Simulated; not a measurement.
# GaSb (F-43m): thermal expansion under pressure, part 2 of 4

Wanted: expansion, heat capacity and stiffness of GaSb along isobars.

DFT RPBE, scalar-relativistic, plane waves, PAW.

So far, pressure (GPa): step 2 (a first coarse run) 3.92; step 3 (relaxing cell and atoms, k-mesh 10×10×10, smearing width 0.01 eV) -0.0160.

The database entry behind the starting cell differs from later determinations by our own check (about 0.4 % long), so it need not match the best structure at ambient conditions.

## 4. A second relaxation

The relaxation is run once more from where the first one ended, as the script does after a large change of volume or of the gap, with mesh and occupations reviewed.

Contents of input.yaml:

```yaml
crystal:
  lattice:
    - [0.0, 3.1424865943, 3.1424865943]
    - [3.1424865943, 0.0, 3.1424865943]
    - [3.1424865943, 3.1424865943, 0.0]
  atoms:
    - { symbol: Ga, position: [0.0, 0.0, 0.0] }
    - { symbol: Sb, position: [0.25, 0.25, 0.25] }
kpoints:
  mp_grid: { grid: [12, 12, 12] }
hamiltonian:
  xc: rpbe
scf:
  occupations: { method: gaussian, width: 0.1 }
output:
  forces: true
  stress: true
  eigenvalues: true
  write_density: true
  write_potential: true
  elf: true
  volumetric_format: npy
relax:
  adjacent_minimum: "off"
  f_tol: 0.005
  max_steps: 80
  cell: { stress_tol: 0.05 }
```

Started as:

```console
> dft run input.yaml --threads 4 --pin off --max-ram 8192MiB --backend cpu --events-out ev --progress --plain --runs-dir out
```

Numbers of over 12 decimals in the logs are rounded to 6 here.

Output:

```text
[...]
Crystal: 2 atoms, lattice volume = 62.066 Å³
Basis set: ecut = 420 eV, 1243 PW (Γ), exchange–correlation on 60×60×60 points (8 copies of the dense FFT grid, shifted against one another)
Bands: 18, of which v1, the nominal top of the filled ones, is band 14 counted from 1 (13 counted from 0)
Symmetry: 24 space group operations
[...]
k-points: 72 of 1728 (time reversal used)
[...]
SCF iter   1: F=—  HF=-10282.175445 eV  |F-HF|=—  |Δ(HF+E_count)|=         —  Δρ=2.82e-3  dr2=1.87e-3  ethr=1.77e-3  ⟨swp⟩=6.0  Hψ=6500  notcnv=0
[...]
SCF iter   6: F=-10282.173992 eV  HF=-10282.173992 eV  |F-HF|=5.18e-9  |Δ(HF+E_count)|=   7.04e-7  Δρ=9.07e-6  dr2=4.12e-8  ethr=3.57e-10  ⟨swp⟩=7.1  Hψ=8924  notcnv=0
SCF 1 converged in 6 iterations: F = -10282.173992 eV  dr2 = 4.12e-8
[...]
relax step   1: F+E_penalty+E_count = -10282.17399205 eV  Δ(F+E_penalty+E_count) = +0.000e0 eV  max|allowed force component| = 1.712e-16 eV/Å  Δτ_max = 0.0000 Å  P = -0.018 GPa  Ω = 62.066 Å³  (6 SCF iters, dr2 threshold 1.00e-7 eV, accepted)
[...]
SCF iter   1: F=—  HF=-10282.173990 eV  |F-HF|=—  |Δ(HF+E_count)|=         —  Δρ=9.45e-6  dr2=4.23e-8  ethr=3.23e-7  ⟨swp⟩=3.1  Hψ=9875  notcnv=0
eigensolver tolerance schedule: the retry pair's looser diagonalisation over-reported the residual by 2138.87 of it (diagonalisation noise at 0.29 of the residual, at the tolerance the schedule requests for it); recorded, not acted on — ethr = c·dr2/N_el stays at c = 1.0e-1
[...]
SCF iter   2: F=—  HF=-10282.173992 eV  |F-HF|=—  |Δ(HF+E_count)|=   1.61e-6  Δρ=3.54e-6  dr2=5.00e-9  ethr=1.51e-10  ⟨swp⟩=2.7  Hψ=2515  notcnv=0
[...]
SCF iter   5: F=-10282.173992 eV  HF=-10282.173992 eV  |F-HF|=1.82e-11  |Δ(HF+E_count)|=  8.40e-10  Δρ=1.10e-7  dr2=7.35e-12  ethr=1.00e-12  ⟨swp⟩=4.9  Hψ=6693  notcnv=0
SCF 2 converged in 5 iterations: F = -10282.173992 eV  dr2 = 7.35e-12
relax step   2: F+E_penalty+E_count = -10282.17399207 eV  Δ(F+E_penalty+E_count) = -2.750e-8 eV  max|allowed force component| = 1.619e-16 eV/Å  Δτ_max = 0.0000 Å  P = -0.019 GPa  Ω = 62.066 Å³  stress off target by 1.86e-2 GPa  SCF on the basis re-selected at this cell (its energy is not comparable with the rows above)  (5 SCF iters)
[...]
SCF converged after 5 iterations
Free energy (F): -10282.173992 eV
[...]
Internal energy: -10282.173850 eV  (E = F + TS)
E sigma→0 (E₀):  -10282.173921 eV
Entropy (-TS):   -0.000142 eV (-0.071 meV/atom)
Fermi energy:    6.865260 eV
[...]
--- Stress (GPa, compression-positive) ---
       -0.018607       0.000000      -0.000000
        0.000000      -0.018607       0.000000
        0.000000       0.000000      -0.018607
  P = ⅓ Tr σ = -0.0186 GPa (-0.186 kbar)
--- Band table (eV; the first three rows and the last of 72) ---
  k-point 0: bands = [... 10 lower, -4.0978, 6.3909, 6.8127, 6.8127, 6.8127, 9.6336, 9.6336, 9.6336]
  k-point 1: bands = [... 10 lower, -4.0333, 5.3891, 6.7069, 6.7069, 7.4578, 9.7837, 9.7837, 9.8465]
  k-point 2: bands = [... 10 lower, -3.8442, 4.1384, 6.4628, 6.4628, 7.6503, 10.1224, 10.1224, 10.6217]
  k-point 71: bands = [... 10 lower, -1.9340, 0.5046, 3.8520, 4.0626, 10.2425, 11.0901, 11.2086, 11.6663]
--- Relaxed structure (1 steps of the walk, 1 accepted, 1 SCFs on fresh bases) ---
[...]
cell:  # Å, volume = 62.0655 Å³
    - [0.0, 3.1424865943, 3.1424865943]
    - [3.1424865943, 0.0, 3.1424865943]
    - [3.1424865943, 3.1424865943, 0.0]
  atoms:
    - { symbol: Ga, position: [0.0, 0.0, 0.0] }
    - { symbol: Sb, position: [0.250000, 0.250000, 0.250000] }
```

It took 5.3 s on 4 threads of Arm Neoverse V1, shared host; peak memory 0.45 GiB.

Little changed from the start: no atom moved by 0.005 Å and no cell edge by 0.1 %.

Numbers from this step:

```yaml
pressure: -0.01861 GPa
```

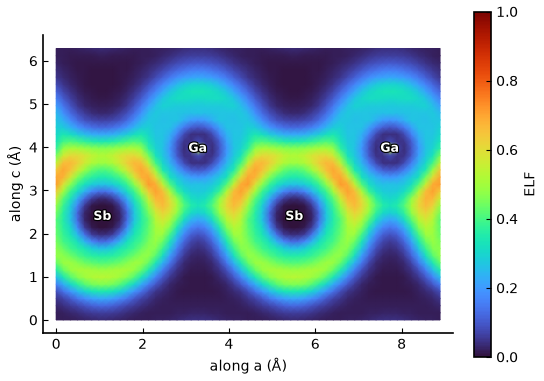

ELF in the ac plane of a cell with a along [110], b along [-110] and c along [001] of the cube at fractional y = 0.000, with atoms of Ga and Sb within 0.2 Å of it. It is the smooth field of the valence electrons, not physical close to the nuclei. The map starts off the cell's origin, so that atoms lie inside it.

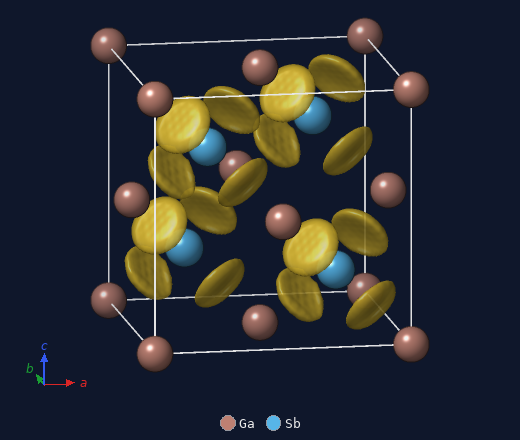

Surface of ELF = 0.62.

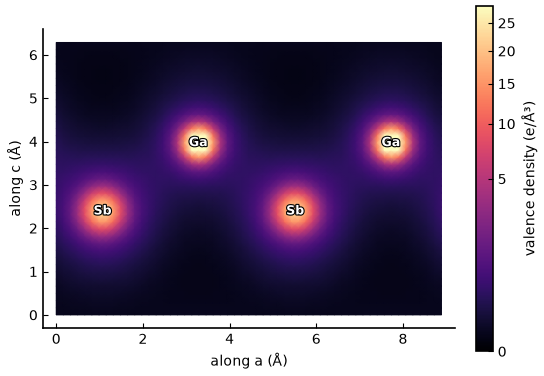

Valence density in the ac plane of a cell with a along [110], b along [-110] and c along [001] of the cube at fractional y = 0.000, with atoms of Ga and Sb within 0.2 Å of it. It is the smooth field of the valence electrons, not physical close to the nuclei. The map starts off the cell's origin, so that atoms lie inside it. The colour scale is stretched toward low values.

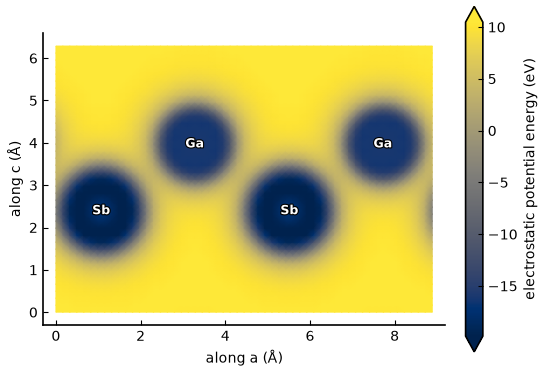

Electrostatic potential energy in the ac plane of a cell with a along [110], b along [-110] and c along [001] of the cube at fractional y = 0.000, with atoms of Ga and Sb within 0.2 Å of it. With pseudopotentials it is smooth inside the atoms' cores, unlike the true potential. The map starts off the cell's origin, so that atoms lie inside it.

Between step 3 and this run (k-mesh 12×12×12 and smearing width 0.1 eV) the value for the pressure moves from -0.0160 GPa to -0.0186 GPa.

## 5. Tight relaxation

The relaxation is repeated with tighter thresholds on force and stress, since phonons are sensitive to what is left; a change of mesh or smearing in the input moves the cell too.

input.yaml, the sections that differ from step 4:

```yaml
scf:
  occupations: { method: methfessel_paxton, width: 0.2 }
output:
  forces: true
  stress: true
  eigenvalues: true
relax:
  adjacent_minimum: "off"
  f_tol: 0.001
  max_steps: 60
  cell: { stress_tol: 0.01 }
# crystal, kpoints, hamiltonian: as in step 4
```

Output:

```text
[...]
Crystal: 2 atoms, lattice volume = 62.066 Å³
Basis set: ecut = 420 eV, 1243 PW (Γ), exchange–correlation on 60×60×60 points (8 copies of the dense FFT grid, shifted against one another)
Bands: 18, of which v1, the nominal top of the filled ones, is band 14 counted from 1 (13 counted from 0)
Symmetry: 24 space group operations
[...]
k-points: 72 of 1728 (time reversal used)
[...]
k-point 71: bands = [... 10 lower, -1.9272, 0.5103, 3.8575, 4.0681, 10.2535, 11.1001, 11.2173, 11.6747]
--- Relaxed structure (2 steps of the walk, 2 accepted, 1 SCFs on fresh bases) ---
[...]
cell:  # Å, volume = 62.0221 Å³
    - [0, 3.141754, 3.141754]
    - [3.141754, 0, 3.141754]
    - [3.141754, 3.141754, 0]
  atoms:
    - { symbol: Ga, position: [0, 0, 0] }
    - { symbol: Sb, position: [0.25, 0.25, 0.25] }
[key lines of the parts left out:]
SCF converged after 7 iterations
Free energy (F): -10282.173719 eV
Fermi energy:    6.866581 eV
P = ⅓ Tr σ = 0.0069 GPa (0.069 kbar)
```

It took 7.1 s on 4 threads; peak memory 0.45 GiB.

Little changed from the start: no atom moved by 0.005 Å and no cell edge by 0.1 %.

This step gave:

```yaml
pressure: 0.006936 GPa
volume_per_atom: 31.01 Å³
```

The residual pressure is 0.0069 GPa, small enough for phonons.

## 6. A faulty attempt

This input was changed on purpose, to see how the program answers.

Contents of input.yaml:

```yaml
crystal:
  lattice:
    - [0.0, 3.1417543259, 3.1417543259]
    - [3.1417543259, 0.0, 3.1417543259]
    - [3.1417543259, 3.1417543259, 0.0]
  atoms:
    - { symbol: Ga, position: [0.0, 0.0, 0.0] }
    - { symbol: Sb, position: [0.25, 0.25, 0.25] }
kpoints:
  mp_grid: { grid: [12, 12, 12] }
hamiltonian:
  xc: rpbe
scf:
  occupations: { method: methfessel_paxton, width: 0.2 }
  max_iter: 80
output:
  eigenvalues: true
phonons:
  supercell: [2, 2, 2]
  qmesh: [4, 4, 4]
  thermal_expansion: {}
```

Output:

```text
Error: invalid value for `phonons.qmesh`: set beside supercell — each asks for the run's force constants: supercell solves them in one diagonal repeat, and qmesh at the wavevectors of a mesh, each in its own smallest supercell; remove one of the two (the mesh that the density of states and the thermodynamic sums are integrated on is interpolated_qmesh)
```

The job ended after 0.02 s (4 threads; peak memory 0.031 GiB).

The program refused the input before any cycle.

The program's message: “Error: invalid value for `phonons.qmesh`: set beside supercell — each asks for the run's force constants: supercell solves them in one diagonal repeat, and qmesh at the wavevectors of a mesh, each in …”

The fault put into the input: a supercell and a q mesh together.

## 7. Relaxation under pressure, pressure 5 GPa

The study at pressure needs a start near its own equilibrium, so the cell is first relaxed to that pressure.

input.yaml, the sections that differ from step 6:

```yaml
scf:
  occupations: { method: methfessel_paxton, width: 0.2 }
output:
  forces: true
  stress: true
  eigenvalues: true
relax:
  adjacent_minimum: "off"
  f_tol: 0.001
  max_steps: 60
  cell: { stress_tol: 0.05, p_target: 5.0 }
# crystal, kpoints, hamiltonian: as in step 6
# phonons: removed
```

Output:

```text
[...]
Crystal: 2 atoms, lattice volume = 62.022 Å³
Basis set: ecut = 420 eV, 1243 PW (Γ), exchange–correlation on 60×60×60 points (8 copies of the dense FFT grid, shifted against one another)
Bands: 18, of which v1, the nominal top of the filled ones, is band 14 counted from 1 (13 counted from 0)
Symmetry: 24 space group operations
[...]
k-points: 72 of 1728 (time reversal used)
[...]
k-point 71: bands = [... 10 lower, -0.9550, 1.3419, 4.6493, 4.8744, 11.8448, 12.4768, 12.5605, 12.8888]
--- Relaxed structure (4 steps of the walk, 4 accepted, 1 SCFs on fresh bases) ---
[...]
cell:  # Å, volume = 56.2420 Å³
    - [0, 3.040957, 3.040957]
    - [3.040957, 0, 3.040957]
    - [3.040957, 3.040957, 0]
  atoms:
    - { symbol: Ga, position: [0, 0, 0] }
    - { symbol: Sb, position: [0.25, 0.25, 0.25] }
[key lines of the parts left out:]
SCF converged after 6 iterations
Free energy (F): -10282.091830 eV
Fermi energy:    8.114278 eV
P = ⅓ Tr σ = 4.9732 GPa (49.732 kbar)
```

The job ended after 11 s (4 threads; peak memory 0.46 GiB).

Relaxation path:

```
step  energy less that of the first step (eV)  largest force component (eV/Å)  pressure (GPa)  volume (Å³)
   1                                   0.0000                          0.0000            0.01        62.02
   2                                   0.1995                          0.0000            8.65        53.39
   3                                   0.0665                          0.0000            4.45        56.72
   4                                   0.0804                          0.0000            4.97        56.24
  5*                                   0.0819                          0.0000            4.97        56.24
```

Relaxation steps marked * repeat the geometry before them on a plane-wave basis chosen anew for their cell, so energy and pressure can jump there.

The run keeps the 24 symmetry operations that it works with, so distortions that break them were not tested.

```
conventional cell, symmetrised  before  after  change
                         a (Å)   6.284  6.082  -3.2 %
                         b (Å)   6.284  6.082  -3.2 %
                         c (Å)   6.284  6.082  -3.2 %
              volume (Å³/atom)   31.01  28.12  -9.3 %
```

Final coordinates:

```
Ga Sb
1.0
     0.00000    3.04096    3.04096
     3.04096    0.00000    3.04096
     3.04096    3.04096    0.00000
Ga Sb
1 1
Direct
  0.00000 0.00000 0.00000
  0.25000 0.25000 0.25000
```

This step gave:

| Item | Value |
| --- | --- |
| pressure | 4.973 GPa |
| volume per atom | 28.12 Å³ |
| gap on the k-mesh | 0.2603 eV |

For the pressure, step 5 gave 0.00694 GPa; this run, with relaxing cell and atoms and pressure 5 GPa, gives 4.97 GPa.

## 8. The quasi-harmonic study, pressure 5 GPa

Thermal expansion follows from how the free energy of the vibrations (and of the electrons in a metal) changes with strain, so the program makes strained cells, their phonons and a fit in one run.

Contents of input.yaml:

```yaml
crystal:
  lattice:
    - [0.0, 3.0409566863, 3.0409566863]
    - [3.0409566863, 0.0, 3.0409566863]
    - [3.0409566863, 3.0409566863, 0.0]
  atoms:
    - { symbol: Ga, position: [0.0, 0.0, 0.0] }
    - { symbol: Sb, position: [0.25, 0.25, 0.25] }
kpoints:
  mp_grid: { grid: [12, 12, 12] }
hamiltonian:
  xc: rpbe
scf:
  occupations: { method: fixed }
output:
  eigenvalues: true
phonons:
  method: dfpt
  qmesh: [4, 4, 4]
  temperatures: { t_max: 800.0, t_step: 50 }
  thermal_expansion: { pressure: 5.0 }
```

Output:

```text
Warning: phonons: the dynamical matrix that this run interpolates holds no multipole term above the dipole-dipole one, and a site of this crystal is no centre of inversion, so its interpolated transverse optical and acoustic branches and sound speeds can stay off near Gamma, and the density of states and the thermodynamics with them. What a run solves at a wave vector of phonons.qpoints, Gamma apart, where the deck admits one, is free of this, and under fd what a larger phonons.supercell samples
The last accepted step is kept in <dir> (removed where the run ends without a failure and the disk answers)
Engine: dft, aarch64-unknown-linux-gnu
Pseudopotentials: kind: paw
Pseudopotential: Ga, paw, valence charge 13, recommended cutoff 420 eV (normal), Ga.paw
Pseudopotential: Sb, paw, valence charge 15, recommended cutoff 420 eV (normal), Sb.paw
Functional definition: RPBE
  parameter kappa = 0.804
  parameter beta = 0.066725
  exchange = rpbe_x(kappa = kappa, mu = beta*pi^2/3)
  correlation = pbe_c(beta = beta)
Crystal: 2 atoms, lattice volume = 56.242 Å³
Basis set: ecut = 487.2 eV, 1363 PW (Γ), exchange–correlation on 64×64×64 points (8 copies of the dense FFT grid, shifted against one another)
Bands: 18, of which v1, the nominal top of the filled ones, is band 14 counted from 1 (13 counted from 0)
Symmetry: 24 space group operations
Space group: F-43m (ITA 216), of the structure as read, at distance tolerance 3.8e-5 Å
k-points: 72 of 1728 (time reversal used)
Non-local potential: Ga, projectors of the file, l = 0: 2, l = 1: 2, l = 2: 3, l = 3: 1
Non-local potential: Sb, projectors of the file, l = 0: 2, l = 1: 2, l = 2: 2, l = 3: 2
PAW form: soft (Blöchl's): semilocal exchange-correlation on the pseudo side does not see the compensation charge
PAW frozen core: Ga, regenerated for the run's functional, and the local potential with it (the file was generated under x = pbe(κ = 0.804, μ = 0.219515), c = pbe(β = 0.066725))
PAW frozen core: Sb, regenerated for the run's functional, and the local potential with it (the file was generated under x = pbe(κ = 0.804, μ = 0.219515), c = pbe(β = 0.066725))
PAW one-centre angular grid: Ga, 590 points (default); XC on 64 Gauss nodes
PAW one-centre angular grid: Sb, 590 points (default); XC on 64 Gauss nodes
Initial density: superposition of atomic densities (neutral atoms: chi_scale 0, normalization atom), corrected by the library's trained network
Initial wavefunctions: pseudopotential atomic-orbital guess
Functional: x = rpbe, c = pbe(β = 0.066725)
SCF iter   1: F=—  HF=-10282.096511 eV  |F-HF|=—  |Δ(HF+E_count)|=         —  Δρ=3.10e-3  dr2=2.12e-3  ethr=1.77e-3  ⟨swp⟩=5.0  Hψ=5635  notcnv=0  defer=123
[...]
SCF iter   9: F=-10282.094904 eV  HF=-10282.094904 eV  |F-HF|=3.64e-12  |Δ(HF+E_count)|=  1.16e-10  Δρ=4.57e-8  dr2=1.25e-12  ethr=1.00e-12  ⟨swp⟩=6.9  Hψ=8509  notcnv=0
SCF 1 converged in 9 iterations: F = -10282.094904 eV  dr2 = 1.25e-12
[...]
relax step   1: F+E_penalty+E_count = -10282.09490399 eV  Δ(F+E_penalty+E_count) = +0.000e0 eV  max|allowed force component| = 1.480e-16 eV/Å  Δτ_max = 0.0000 Å  (9 SCF iters, accepted)
SCF converged after 9 iterations
Free energy (F): -10282.094904 eV
Harris-Foulkes:  -10282.094904 eV  (|F-HF|=3.64e-12)
Internal energy: -10282.094904 eV  (E = F + TS)
E sigma→0 (E₀):  -10282.094904 eV
Fermi energy:    8.050769 eV
--- Per-component energies (eV) ---
  E_band       = -252.338107
  E_kinetic    = 323.074675
  E_local      = -3889.749728  (includes V_loc(G=0)·N_el)
  E_nonlocal   = 786.954438
  E_hartree    = 1793.713474
  E_xc         = -207.764432
  E_vxc        = -153.873977  (∫ρ·V_xc dr)
  E_paw        = -6579.472729  (= ΣΔE_a)
  E_vpaw       = -906.170442  (= ΣTr[D̂ρ^β])
  E_aug_tail   = -0.000070  (compensation charges beyond the density's cutoff)
  E_ewald      = -2508.716641
  E_core_change = -0.133891  (= ΣΔE_core)
  E_smearing   = -0.000000  (= −TS)
  E_closure    = 0.000000  (closes the sum)
  Σ components = -10282.094904   (vs F -10282.094904, Δ=0.00e0)
--- Forces (eV/Å), atoms counted from 1 ---
  atom   1  Ga     0.00000000    -0.00000000     0.00000000
  atom   2  Sb    -0.00000000    -0.00000000    -0.00000000
  max |Σ_I F_I| component: 3.70e-17 eV/Å
--- Stress (GPa, compression-positive) ---
        4.973206      -0.000000      -0.000000
       -0.000000       4.973206       0.000000
       -0.000000       0.000000       4.973206
  P = ⅓ Tr σ = 4.9732 GPa (49.732 kbar)
--- Band table (eV; the first three rows and the last of 72) ---
  k-point 0: bands = [... 10 lower, -3.5187, 8.0508, 8.0508, 8.0508, 8.3121, 10.8486, 10.8486, 10.8486]
  k-point 1: bands = [... 10 lower, -3.4456, 6.8107, 7.9242, 7.9242, 9.0894, 11.0222, 11.0222, 11.1432]
  k-point 2: bands = [... 10 lower, -3.2306, 5.3822, 7.6386, 7.6386, 9.1879, 11.4029, 11.4029, 12.1299]
  k-point 71: bands = [... 10 lower, -0.9547, 1.3422, 4.6491, 4.8742, 11.8448, 12.4762, 12.5603, 12.8885]
── thermal expansion: 3 new cells, 3 in all ──
thermal expansion: relaxation of cell 2
thermal expansion: relaxation of cell 3
── thermal expansion: 2 new cells, 5 in all ──
thermal expansion: relaxation of cell 4
thermal expansion: lower-state search of cell 4
thermal expansion: electrons of cell 4
thermal expansion: phonons of cell 4
thermal expansion: relaxation of cell 5
thermal expansion: electrons of cell 1
thermal expansion: electrons of cell 2
thermal expansion: electrons of cell 3
thermal expansion: electrons of cell 5
thermal expansion: phonons of cell 5
── thermal expansion: 5 new cells, 10 in all ──
thermal expansion: relaxation of cell 6
thermal expansion: relaxation of cell 7
thermal expansion: relaxation of cell 8
thermal expansion: relaxation of cell 9
thermal expansion: relaxation of cell 10
thermal expansion: electrons of cell 6
thermal expansion: electrons of cell 7
thermal expansion: electrons of cell 8
thermal expansion: electrons of cell 9
thermal expansion: electrons of cell 10
thermal expansion: phonons of cell 6
thermal expansion: phonons of cell 7
```

Wall time 47 min (4 threads); peak memory 4.7 GiB.

The run was cut off at its time limit.

The program's message: “Warning: rende”

(Part 2 of 4 ends here.)

[Logs are printed without paths, hosts, clocks, repeated set-up lines and the standing remarks that a program may print on its own settings, such as how far it seeks lower states.]

[Hosts, paths, dates, database ids (printed as entryN), source tags and the programs' standing remarks are cut or masked in the printed files.]

[A step with changed settings may run another functional than the one named; its input shows which.]

[Pressures of single members of a volume series are the stress at the run's cutoff; with an incomplete basis they can lie off −dE/dV of the same runs, and they are not shown converged.]
